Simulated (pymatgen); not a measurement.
# Sr₃NiPbO₆ seen with X-rays and with neutrons

Sr₃NiPbO₆ in the trigonal space group R3̄c; a = 9.810 Å and c = 11.485 Å (computed by DFT). The two patterns below are simulations from the same structure, for Cr Kα radiation (2.2910 Å) and neutrons of 1.1545 Å (without magnetic scattering). The axis Q = 4π sin θ/λ doesn’t depend on the wavelength, so lines of the same planes stand at the same place.

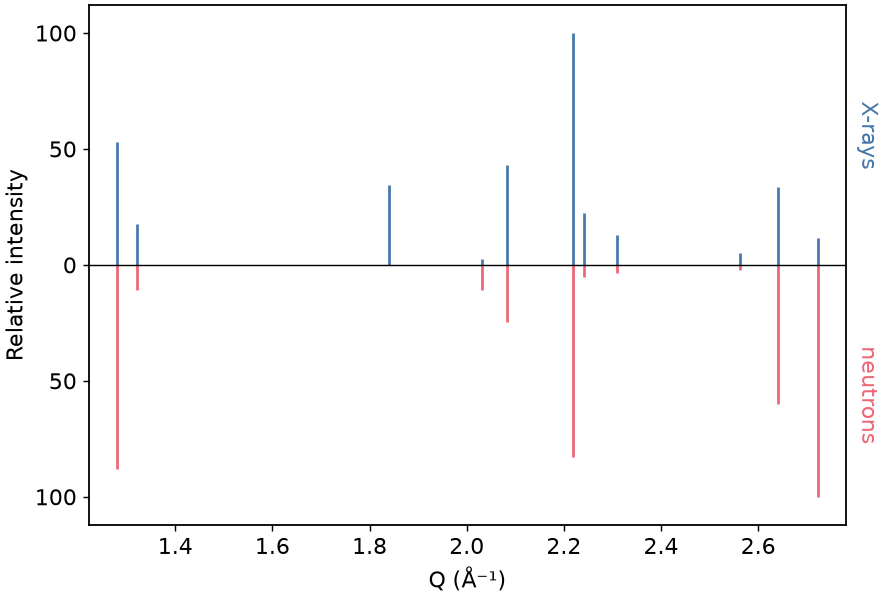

In the range that both cover, (300) (d = 2.832 Å) is the strongest line with X-rays and (131) (d = 2.308 Å) with neutrons. (131) goes from 12 % with X-rays to 100 % with neutrons. X-rays scatter from electrons, so Pb with 82 of them outweighs O with 8, and the atoms' scattering falls off towards high Q. Neutrons scatter from nuclei, without such a fall-off, and with scattering lengths that have nothing to do with the number of electrons: 9.4 fm for Pb, 7.0 fm for Sr, 10.3 fm for Ni and 5.8 fm for O. The X-ray pattern was computed with B factors of 1.1 to 2.3 Å², the neutron pattern with the atoms at rest. Both patterns are scaled to their strongest line in the range shown; lines under about 0.5 % are missing. Whether Sr₃NiPbO₆ takes this structure at room conditions isn't tested here.

Measured cost of the runs behind these results (pymatgen, Sr3NiPbO6), all on 1 thread of Arm Neoverse V1, shared host:

| run | wall time |
| --- | --- |
| X-ray powder pattern | 1.6 s |
| neutron powder pattern | 1.6 s |
